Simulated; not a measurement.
# Preparing Sr2MgMoO6 (I4/m) as a host crystal

Aim: the runs on the perfect crystal Sr2MgMoO6 (I4/m) that a defect calculation needs first.

Main program and level: unnamed code; plane-wave PAW DFT, LDA; relaxation of the host's cell and atoms; PAW set soft_1, in the first sound run; inputs show where later runs differ.

## 1. The starting structure

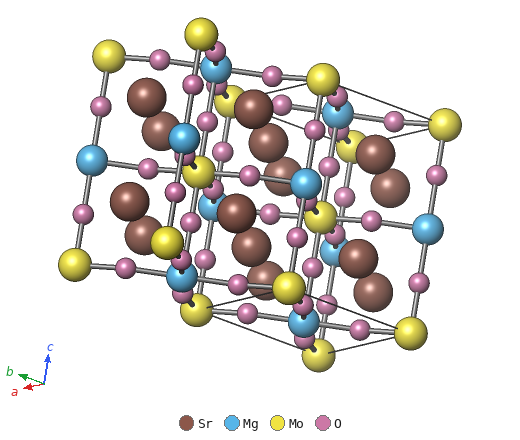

The cell as given, from a free direction (strontium brown, magnesium blue, molybdenum yellow, oxygen pink). 1×2×1 cells are drawn. This picture shows the conventional cell, with its axes. Some periodic images of atoms are drawn too.

## 2. Host cell relaxation

Cell and atoms are relaxed together, until forces and stress fall under their thresholds.

cell/input.yaml reads:

```yaml
crystal:
  lattice:
    - [-2.819724, 2.819724, 4.019856]
    - [2.819724, -2.819724, 4.019856]
    - [2.819724, 2.819724, -4.019856]
  atoms:
    - { symbol: Sr, position: [0.75, 0.25, 0.5] }
    - { symbol: Sr, position: [0.25, 0.75, 0.5] }
    - { symbol: Mg, position: [0.5, 0.5, 0.0] }
    - { symbol: Mo, position: [0.0, 0.0, 0.0] }
    - { symbol: O, position: [0.758177, 0.758177, 0.0] }
    - { symbol: O, position: [0.241823, 0.241823, 0.0] }
    - { symbol: O, position: [0.791174, 0.726173, 0.517347] }
    - { symbol: O, position: [0.208826, 0.273827, 0.482653] }
    - { symbol: O, position: [0.726173, 0.208826, 0.934999] }
    - { symbol: O, position: [0.273827, 0.791174, 0.065001] }
basis:
  ecutwfc: 420
  xc_grid: 2
hamiltonian:
  xc: lda
  pseudopotentials: { kind: paw, paw: { folder: soft_1 }, xc_functional: pbe }
kpoints:
  mp_grid: { grid: [7, 7, 7] }
scf:
  occupations: { method: fixed }
  max_iter: 100
relax:
  f_tol: 0.005
  max_steps: 60
  cell: {}
output:
  forces: true
  stress: true
checkpoint:
  write: "../cell.run"
  compress: false
  write_wavefunctions: false
  write_every: 100000
```

Run with:

```
$ dft run input.yaml --threads 4 --pin off --max-ram 15073MiB --backend cpu --events-out ev --progress --plain --runs-dir out
```

Numbers of over 12 decimals in the logs are rounded to 6 here.

What it wrote:

```text
[... repeated set-up lines and file paths are left out, and long positions are rounded to six places ...]
Engine: dft, aarch64-unknown-linux-gnu
Pseudopotentials: kind: paw
Pseudopotential: Sr, paw, valence charge 10, recommended cutoff 420 eV (normal), soft_1/Sr.paw
Pseudopotential: Mg, paw, valence charge 10, recommended cutoff 420 eV (normal), soft_1/Mg.paw
Pseudopotential: Mo, paw, valence charge 14, recommended cutoff 420 eV (normal), soft_1/Mo.paw
Pseudopotential: O, paw, valence charge 6, recommended cutoff 420 eV (normal), soft_1/O.paw
Functional definition: SPW92
  exchange = slater_x
  correlation = pw_c
Crystal: 10 atoms, lattice volume = 127.845 Å³
Basis set: ecut = 420 eV, 2477 PW (Γ), exchange–correlation on 80×80×80 points (8 copies of the dense FFT grid, shifted against one another)
Bands: 50, of which v1, the nominal top of the filled ones, is band 40 counted from 1 (39 counted from 0)
Symmetry: 8 space group operations
Space group: I4/m (ITA 87), of the structure as read, at distance tolerance 5.0e-5 Å
k-points: 52 of 343
Non-local potential: Sr, projectors of the file, l = 0: 3, l = 1: 2, l = 2: 2
Non-local potential: Mg, projectors of the file, l = 0: 3, l = 1: 2, l = 2: 1
Non-local potential: Mo, projectors of the file, l = 0: 3, l = 1: 2, l = 2: 2, l = 3: 1
Non-local potential: O, projectors of the file, l = 0: 2, l = 1: 2, l = 2: 1
PAW form: soft (Blöchl's): semilocal exchange-correlation on the pseudo side does not see the compensation charge
PAW frozen core: Sr, regenerated for the run's functional, and the local potential with it (the file was generated under x = pbe(κ = 0.804, μ = 0.219515), c = pbe(β = 0.066725))
PAW frozen core: Mg, regenerated for the run's functional, and the local potential with it (the file was generated under x = pbe(κ = 0.804, μ = 0.219515), c = pbe(β = 0.066725))
PAW frozen core: Mo, regenerated for the run's functional, and the local potential with it (the file was generated under x = pbe(κ = 0.804, μ = 0.219515), c = pbe(β = 0.066725))
PAW frozen core: O, regenerated for the run's functional, and the local potential with it (the file was generated under x = pbe(κ = 0.804, μ = 0.219515), c = pbe(β = 0.066725))
PAW one-centre angular grid: Sr, 110 points (default); XC on 64 Gauss nodes
PAW one-centre angular grid: Mg, 110 points (default); XC on 64 Gauss nodes
PAW one-centre angular grid: Mo, 590 points (default); XC on 64 Gauss nodes
PAW one-centre angular grid: O, 110 points (default); XC on 64 Gauss nodes
Initial density: superposition of atomic densities (chi_scale 0.1, normalization cell, long waves kept (reshape's long-wave potential 0.01 eV rms))
Initial wavefunctions: pseudopotential atomic-orbital guess
Functional: x = slater, c = lda
SCF iter   1: F=—  HF=-16984.366892 eV  |F-HF|=—  |Δ(HF+E_count)|=         —  Δρ=9.88e-2  dr2=2.76e1  ethr=3.10e-3  ⟨swp⟩=7.0  Hψ=11882  notcnv=0  defer=313
preconditioner: auto → Resta (q_TF=auto, 2.523 Å⁻¹)  ε∞=4.3  [insulator: Δε(μ)=3.999 eV  Ē_g=14.001 eV  n_scr=26 (ndim 8)  ℏωp=25.4 eV  f_vac=0.000  ε∞_Penn≈4.3]
SCF iter   2: F=—  HF=-16977.666175 eV  |F-HF|=—  |Δ(HF+E_count)|=    6.70e0  Δρ=4.30e-2  dr2=1.96e0  ethr=3.10e-3  ⟨swp⟩=4.6  Hψ=5971  notcnv=0  defer=380
SCF iter   3: F=—  HF=-16977.190821 eV  |F-HF|=—  |Δ(HF+E_count)|=   4.75e-1  Δρ=1.83e-2  dr2=4.56e-1  ethr=2.45e-3  ⟨swp⟩=2.1  Hψ=3936  notcnv=0  defer=318
automatic band count: iteration 3 solves 49 bands in place of 50: the levels show a gap, and the empty bands left out lie too high to hold charge; the band table lists the bands solved (type scf.n_extra_bands for more)
SCF iter   4: F=—  HF=-16977.113684 eV  |F-HF|=—  |Δ(HF+E_count)|=   7.71e-2  Δρ=8.58e-3  dr2=1.09e-1  ethr=5.70e-4  ⟨swp⟩=2.3  Hψ=3957  notcnv=0  defer=332
SCF iter   5: F=—  HF=-16977.097678 eV  |F-HF|=—  |Δ(HF+E_count)|=   1.60e-2  Δρ=3.31e-3  dr2=2.08e-2  ethr=1.37e-4  ⟨swp⟩=2.2  Hψ=4347  notcnv=0  defer=285
automatic band count: iteration 5 solves 48 bands in place of 49: the levels show a gap, and the empty bands left out lie too high to hold charge; the band table lists the bands solved (type scf.n_extra_bands for more)
SCF iter   6: F=—  HF=-16977.095275 eV  |F-HF|=—  |Δ(HF+E_count)|=   2.40e-3  Δρ=1.58e-3  dr2=5.16e-3  ethr=2.60e-5  ⟨swp⟩=2.6  Hψ=3751  notcnv=0  defer=306
SCF iter   7: F=—  HF=-16977.094831 eV  |F-HF|=—  |Δ(HF+E_count)|=   4.44e-4  Δρ=1.06e-3  dr2=2.60e-3  ethr=6.45e-6  ⟨swp⟩=2.0  Hψ=2682  notcnv=0  defer=309
SCF iter   8: F=—  HF=-16977.094438 eV  |F-HF|=—  |Δ(HF+E_count)|=   3.93e-4  Δρ=3.61e-4  dr2=2.99e-4  ethr=3.25e-6  ⟨swp⟩=2.0  Hψ=3253  notcnv=0  defer=257
automatic band count: iteration 8 solves 47 bands in place of 48: the levels show a gap, and the empty bands left out lie too high to hold charge; the band table lists the bands solved (type scf.n_extra_bands for more)
SCF iter   9: F=—  HF=-16977.094391 eV  |F-HF|=—  |Δ(HF+E_count)|=   4.68e-5  Δρ=4.98e-5  dr2=5.79e-6  ethr=3.74e-7  ⟨swp⟩=2.0  Hψ=2773  notcnv=0  defer=253
SCF iter  10: F=—  HF=-16977.094391 eV  |F-HF|=—  |Δ(HF+E_count)|=   5.02e-8  Δρ=1.10e-5  dr2=2.52e-7  ethr=7.23e-9  ⟨swp⟩=2.0  Hψ=3570  notcnv=0  defer=189
SCF iter  11: F=-16977.094391 eV  HF=-16977.094391 eV  |F-HF|=1.90e-9  |Δ(HF+E_count)|=   1.15e-8  Δρ=1.55e-6  dr2=4.14e-9  ethr=1.25e-10  ⟨swp⟩=5.0  Hψ=9429  notcnv=0
SCF 1 converged in 11 iterations: F = -16977.094391 eV  dr2 = 4.14e-9
  greatest PAW one-centre occupation: 1.000 electrons in one spin orbital (limit 2), on the Mg atom at site 2 (counted from 0), in its partial waves of l = 1
relax step   1: F+E_penalty+E_count = -16977.09439115 eV  Δ(F+E_penalty+E_count) = +0.000e0 eV  max|allowed force component| = 7.000e-1 eV/Å  Δτ_max = 0.0000 Å  P = -12.269 GPa  Ω = 127.845 Å³  (11 SCF iters, dr2 threshold 1.00e-7 eV, accepted)
[... the SCF cycles and remarks between the steps are left out from here to the last step ...]
relax step   2: F+E_penalty+E_count = -16977.51689551 eV  Δ(F+E_penalty+E_count) = -4.225e-1 eV  max|allowed force component| = 3.991e-1 eV/Å  Δτ_max = 0.0538 Å  P = +0.935 GPa  Ω = 117.981 Å³  energy of the carried Pulay correction = +2.961e-2 eV  (7 SCF iters, dr2 threshold 1.00e-6 eV, accepted)
relax step   3: F+E_penalty+E_count = -16977.52842814 eV  Δ(F+E_penalty+E_count) = -1.153e-2 eV  max|allowed force component| = 3.995e-2 eV/Å  Δτ_max = 0.0120 Å  P = -0.004 GPa  Ω = 117.977 Å³  energy of the carried Pulay correction = +2.962e-2 eV  (5 SCF iters, dr2 threshold 1.00e-6 eV, accepted)
relax step   4: F+E_penalty+E_count = -16977.52945200 eV  Δ(F+E_penalty+E_count) = -1.024e-3 eV  max|allowed force component| = 1.478e-2 eV/Å  Δτ_max = 0.0062 Å  P = +0.046 GPa  Ω = 117.844 Å³  energy of the carried Pulay correction = +3.003e-2 eV  (5 SCF iters, dr2 threshold 1.53e-7 eV, accepted)
relax step   5: F+E_penalty+E_count = -16977.52962038 eV  Δ(F+E_penalty+E_count) = -1.684e-4 eV  max|allowed force component| = 2.586e-3 eV/Å  Δτ_max = 0.0060 Å  P = +0.023 GPa  Ω = 117.866 Å³  energy of the carried Pulay correction = +2.996e-2 eV  (5 SCF iters, dr2 threshold 8.62e-8 eV, accepted)
relax step   6: F+E_penalty+E_count = -16977.50990436 eV  Δ(F+E_penalty+E_count) = +1.972e-2 eV  max|allowed force component| = 1.762e-3 eV/Å  Δτ_max = 0.0000 Å  P = -0.282 GPa  Ω = 117.866 Å³  stress off target by 3.06e-1 GPa  SCF on the basis re-selected at this cell (its energy is not comparable with the rows above)  (7 SCF iters)
relax step   7: F+E_penalty+E_count = -16977.51081620 eV  Δ(F+E_penalty+E_count) = -9.118e-4 eV  max|allowed force component| = 1.174e-3 eV/Å  Δτ_max = 0.0016 Å  P = +0.018 GPa  Ω = 117.639 Å³  energy of the carried Pulay correction = +7.109e-4 eV  (5 SCF iters, dr2 threshold 2.34e-7 eV, accepted)
iter 1 solved again at ethr=1.13e-6 eV; its pass at ethr=3.10e-3 eV (dr2=9.04e-4 eV) is discarded
SCF iter   1: F=—  HF=-16977.510127 eV  |F-HF|=—  |Δ(HF+E_count)|=         —  Δρ=1.68e-5  dr2=6.44e-8  ethr=1.13e-6  ⟨swp⟩=3.5  Hψ=16754  notcnv=0  defer=413
eigensolver tolerance schedule: the retry pair's looser diagonalisation over-reported the residual by 14035.56 of it (diagonalisation noise at an unbounded share of the residual, at the tolerance the schedule requests for it); [...]
SCF iter   2: F=—  HF=-16977.510125 eV  |F-HF|=—  |Δ(HF+E_count)|=   1.77e-6  Δρ=8.23e-6  dr2=2.66e-8  ethr=8.05e-11  ⟨swp⟩=4.0  Hψ=7314  notcnv=0  defer=375
SCF iter   3: F=—  HF=-16977.510125 eV  |F-HF|=—  |Δ(HF+E_count)|=  5.97e-10  Δρ=3.98e-6  dr2=6.04e-9  ethr=3.32e-11  ⟨swp⟩=2.0  Hψ=3246  notcnv=0  defer=375
SCF iter   4: F=—  HF=-16977.510125 eV  |F-HF|=—  |Δ(HF+E_count)|=  4.07e-10  Δρ=1.10e-6  dr2=2.71e-9  ethr=7.56e-12  ⟨swp⟩=2.0  Hψ=3538  notcnv=0  defer=375
SCF iter   5: F=—  HF=-16977.510125 eV  |F-HF|=—  |Δ(HF+E_count)|=  4.55e-10  Δρ=3.30e-7  dr2=1.21e-10  ethr=3.38e-12  ⟨swp⟩=2.2  Hψ=3104  notcnv=0  defer=375
SCF iter   6: F=-16977.510125 eV  HF=-16977.510125 eV  |F-HF|=4.37e-11  |Δ(HF+E_count)|=  1.09e-11  Δρ=2.25e-7  dr2=4.53e-11  ethr=1.00e-12  ⟨swp⟩=5.0  Hψ=9576  notcnv=0
SCF 8 converged in 6 iterations: F = -16977.510125 eV  dr2 = 4.53e-11
relax step   8: F+E_penalty+E_count = -16977.51012544 eV  Δ(F+E_penalty+E_count) = +6.908e-4 eV  max|allowed force component| = 1.152e-3 eV/Å  Δτ_max = 0.0000 Å  P = +0.012 GPa  Ω = 117.639 Å³  stress off target by 1.38e-2 GPa  SCF on the basis re-selected at this cell (its energy is not comparable with the rows above)  (6 SCF iters)
basis re-selected at this cell: Δ(F+E_penalty+E_count) = +6.908e-4 eV, ΔP = -0.006 GPa vs the last step (what re-selecting the basis moved, of the pressure what is left beyond the Pulay correction that the steps carried, after the strain that the cell walked [...]
SCF converged after 6 iterations
Free energy (F): -16977.510125 eV
Harris-Foulkes:  -16977.510125 eV  (|F-HF|=4.37e-11)
Internal energy: -16977.510125 eV  (E = F + TS)
E sigma→0 (E₀):  -16977.510125 eV
Fermi energy:    9.380854 eV
--- Per-component energies (eV) ---
  E_band       = -534.200667
  E_kinetic    = 1977.292080
  E_local      = -5678.923206  (includes V_loc(G=0)·N_el)
  E_nonlocal   = 1142.319974
  E_hartree    = 1850.264208
  E_xc         = -978.469633
  E_vxc        = -1117.458439  (∫ρ·V_xc dr)
  E_paw        = -9471.841526  (= ΣΔE_a)
  E_vpaw       = -557.964130  (= ΣTr[D̂ρ^β])
  E_aug_tail   = 0.004736  (compensation charges beyond the density's cutoff)
  E_ewald      = -5819.949851
  E_core_change = 1.793094  (= ΣΔE_core)
  E_smearing   = -0.000000  (= −TS)
  E_closure    = -0.000000  (closes the sum)
  Σ components = -16977.510125   (vs F -16977.510125, Δ=0.00e0)
--- Forces (eV/Å), atoms counted from 1 ---
  atom   1  Sr     0.00000000     0.00000000     0.00000000
  atom   2  Sr    -0.00000000     0.00000000     0.00000000
  atom   3  Mg     0.00000000     0.00000000     0.00000000
  atom   4  Mo     0.00000000     0.00000000     0.00000000
  atom   5  O      0.00000000    -0.00000000     0.00054081
  atom   6  O      0.00000000     0.00000000    -0.00054081
  atom   7  O     -0.00115186    -0.00067073     0.00000000
  atom   8  O      0.00115186     0.00067073     0.00000000
  atom   9  O      0.00067073    -0.00115186     0.00000000
  atom  10  O     -0.00067073     0.00115186     0.00000000
  max |Σ_I F_I| component: 6.94e-18 eV/Å
--- Stress (GPa, compression-positive) ---
        0.013751       0.000000       0.000000
       -0.000000       0.013751       0.000000
        0.000000       0.000000       0.008372
  P = ⅓ Tr σ = 0.0120 GPa (0.120 kbar)
--- Relaxed structure (6 steps of the walk, 6 accepted, 2 SCFs on fresh bases) ---
  F+E_penalty+E_count = -16977.51012544 eV   max|allowed force component| = 1.152e-3 eV/Å   (the final SCF, on the basis selected at the relaxed cell)
  cell:  # Å, volume = 117.6388 Å³
    - [-2.733830, 2.733830, 3.935026]
    - [2.733830, -2.733830, 3.935026]
    - [2.733830, 2.733830, -3.935026]
  atoms:
    - { symbol: Sr, position: [0.75, 0.250000, 0.5] }
    - { symbol: Sr, position: [0.250000, 0.75, 0.5] }
    - { symbol: Mg, position: [0.5, 0.5, -1.2111954373297916e-19] }
    - { symbol: Mo, position: [-1.0011658216014876e-19, 0, -1.2111954373297825e-19] }
    - { symbol: O, position: [0.757886, 0.757886, -1.211195437329795e-19] }
    - { symbol: O, position: [0.242114, 0.242114, -1.211195437329795e-19] }
    - { symbol: O, position: [0.800178, 0.716188, 0.516366] }
    - { symbol: O, position: [0.199822, 0.283812, 0.483634] }
    - { symbol: O, position: [0.716188, 0.199822, 0.916010] }
    - { symbol: O, position: [0.283812, 0.800178, 0.083990] }
```

It took 29 s on 4 threads of Arm Neoverse V2, shared host; peak memory 0.61 GiB; 1.9 min of CPU time.

Step by step:

```
step  energy less that of the first step (eV)  largest force component (eV/Å)  pressure (GPa)  volume (Å³)
   1                                   0.0000                          0.7000          -12.27       127.84
   2                                  -0.4225                          0.3991            0.94       117.98
   3                                  -0.4340                          0.0400            0.00       117.98
   4                                  -0.4351                          0.0148            0.05       117.84
   5                                  -0.4352                          0.0026            0.02       117.87
   6                                  -0.4155                          0.0018           -0.28       117.87
   7                                  -0.4164                          0.0012            0.02       117.64
  8*                                  -0.4157                          0.0012            0.01       117.64
```

Relaxation steps marked * repeat the geometry before them on a plane-wave basis chosen anew for their cell, so energy and pressure can jump there. The log counts 2 steps on a newly chosen plane-wave basis, not all of them marked here; energy and pressure can jump at such steps.

Forces are held to the 8 operations that the run works with; a distortion that breaks them can't arise in this run.

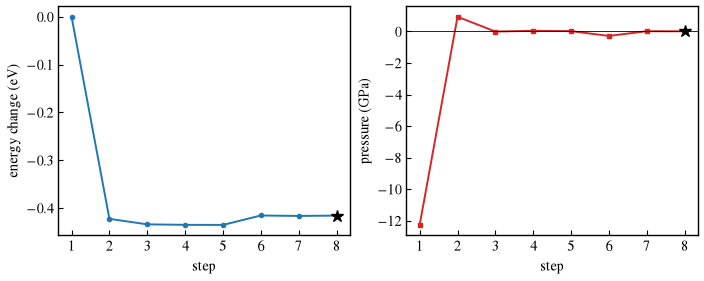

Energy and pressure along the relaxation. Stars mark steps on a basis chosen anew.

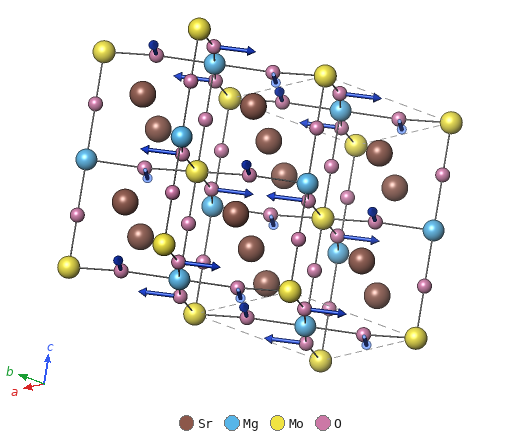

Displacements in the relaxation, exaggerated, measured against the changing cell; the longest in the cell stands for 0.07 Å. 1×2×1 conventional cells are drawn. Some periodic images of atoms are drawn too.

| conventional cell, symmetrised | before | after | change |
| --- | --- | --- | --- |
| a (Å) | 5.639 | 5.468 | -3.0 % |
| b (Å) | 5.639 | 5.468 | -3.0 % |
| c (Å) | 8.040 | 7.870 | -2.1 % |
| volume (Å³/atom) | 12.78 | 11.76 | -8.0 % |

The atoms that moved most (Å, as changes of fractional coordinates times the final cell):

```
atom      dx      dy     dz  length
  O9  -0.049  -0.055  0.000   0.074
 O10   0.049   0.055  0.000   0.074
  O7  -0.055   0.049  0.000   0.074
  O8   0.055  -0.049  0.000   0.074
```

Numbers from this step:

| Quantity | Value |
| --- | --- |
| pressure | 0.01196 GPa |

The relaxation ends with a largest force component of 0.0012 eV/Å and a pressure of 0.01 GPa.

[end of part 1 of 4]

[Logs are printed without paths, hosts, clocks, repeated set-up lines and the standing remarks that a program may print on its own settings, such as how far it seeks lower states.]

[Hosts, paths, dates, database ids (printed as entryN), source tags and the programs' standing remarks are cut or masked in the printed files.]

[Runs of the host that timed out are not shown.]

[For some hosts the program warned that the k-mesh of the response run may be too coarse for force constants and the static dielectric constant; such warnings are not always shown.]
